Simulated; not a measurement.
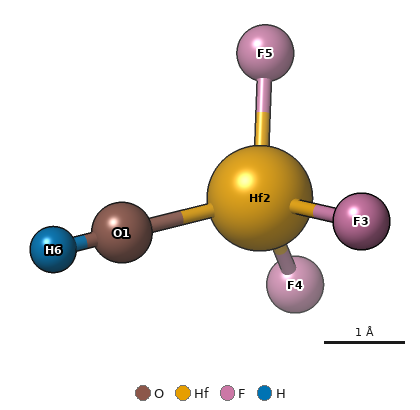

*The structure (ball-and-stick view, seen at a tilt; atoms are numbered from 1 in the order of the input). Sticks mark near contacts.*

Bond lengths as drawn: F–Hf 1.91 Å, Hf–O 1.90 Å and H–O 0.95 Å.

# Single-point calculation of HfHOF$_{3}$

HfHOF$_{3}$, SMILES [OH][Hf]([F])([F])[F], computed with RKS SPW92 (LDA)/def2-TZVPP.

The geometry comes from this level: PBE0-D4/def2-TZVP.

The program's output
```
Functional definition: SPW92
  name "SPW92"
  cite "Dirac, Proc. Camb. Phil. Soc. 26, 376 (1930) doi:10.1017/S0305004100016108"
  cite "Slater, Phys. Rev. 81, 385 (1951) doi:10.1103/PhysRev.81.385"
  cite "Perdew & Wang, Phys. Rev. B 45, 13244 (1992) doi:10.1103/PhysRevB.45.13244"
  exchange = slater_x
  correlation = pw_c
1036 factors; their error is unknown
mean field evaluation 1: about -11452.6080 eV, gradient 9.2e1 eV
mean field evaluation 2: about -11337.9799 eV, gradient 2.6e2 eV
mean field evaluation 4: about -11464.7863 eV, gradient 1.7e1 eV
mean field evaluation 8: about -11465.2835 eV, gradient 7.6e-2 eV
mean field -11465.27895979 eV, -421.3412303269 hartree, gradient 6.1e-5 eV, S^2 0.000000; 0 other end points of the search recorded, 0 dependent functions left out
reference -11465.27900410 eV, -421.3412319556 hartree; 24, 24 occupied and 170, 170 virtual orbitals, 1036 factors
Total energy: -11465.27900410 eV, -421.3412319556 hartree
```

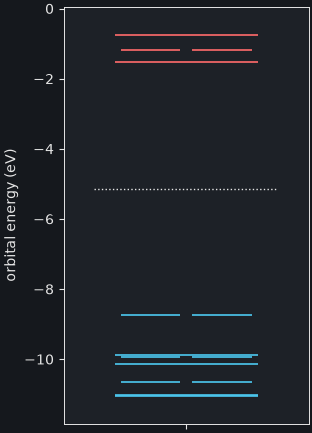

*Orbital energies near the frontier; the dotted line parts filled from empty levels, and levels within 0.02 eV of each other stand side by side.*

Highest filled −8.74 eV, lowest empty −1.54 eV, 7.20 eV apart.

This output came from the following input.

Input
```yaml
crystal:
  periodic: [false, false, false]
  atoms:
    - {symbol: O, position_ang: [-0.995255, 0.580849, 0.833375]}
    - {symbol: Hf, position_ang: [0.329756, -0.202065, -0.282547]}
    - {symbol: F, position_ang: [1.522027, -1.262144, 0.760858]}
    - {symbol: F, position_ang: [-0.494316, -1.312276, -1.595074]}
    - {symbol: F, position_ang: [1.329208, 1.160070, -1.165677]}
    - {symbol: H, position_ang: [-1.649418, 0.971566, 1.402964]}
basis:
  gaussian: {orbitals: def2-TZVPP}
hamiltonian: {xc: lda}
output: {orbitals: {seedname: orbitals}}
```

Command:
```bash
dft run in.yaml --threads 4 --pin off --events-out ev --progress --plain --max-ram 10444MiB
```

Key numbers

```json
{"quantity": "outcome", "value": "converged"}
{"quantity": "total energy", "value": "−11465.2790 eV"}
{"quantity": "SCF solution under orbital rotations", "value": "stable"}
{"quantity": "HOMO", "value": "−8.74 eV"}
{"quantity": "LUMO", "value": "−1.54 eV"}
{"quantity": "hardware", "value": "4 threads of Intel Xeon @ 2.60GHz, 23 GiB of memory available, shared host"}
{"quantity": "wall time", "value": "0.65 s (CPU time 2 s)"}
{"quantity": "peak memory", "value": "0.23 GiB"}
```
